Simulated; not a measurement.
# H interstitial in CsSn₂Br₅: how the atoms around it move

An H interstitial in CsSn₂Br₅, a crystal with space group I4/mcm: charge state −1, in a supercell of 65 atoms. The atoms were relaxed with PBEsol.

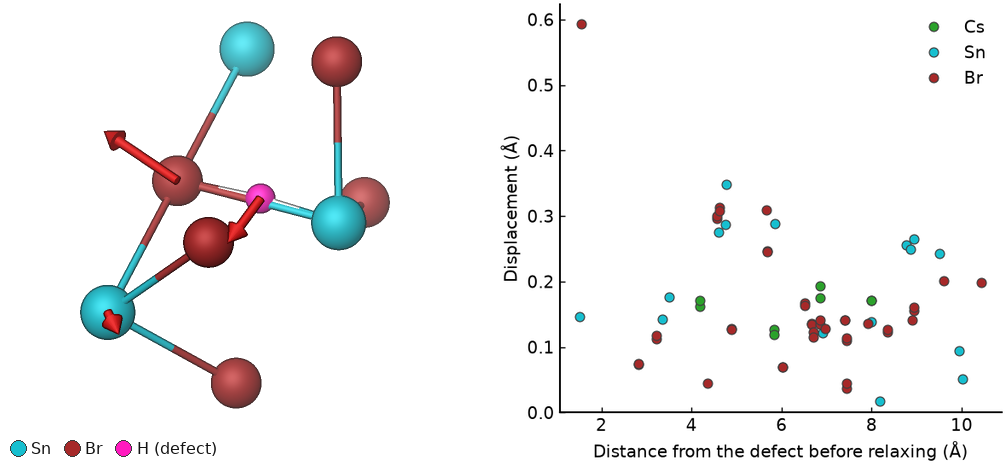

Left: the surroundings of the defect before relaxing, with arrows 3 times as long as the displacements. Right: how far each other atom moves.

The nearest neighbours of the H atom are one Sn and one Br. Their distance from it grows from 1.53 to 1.92 Å on average. H itself leaves the site's centre by 0.35 Å. The largest displacement of another atom is 0.59 Å; beyond 5.8 Å, half the shortest distance between a defect and its periodic image, no atom moves by more than 0.27 Å.

The run (relaxation of atoms, PBEsol, Cs8Sn16HBr40, 65 atoms, charge -1, k-mesh 1×1×1, cutoff 420 eV) took 2.1 min on 8 threads of Arm Neoverse V2, shared host.
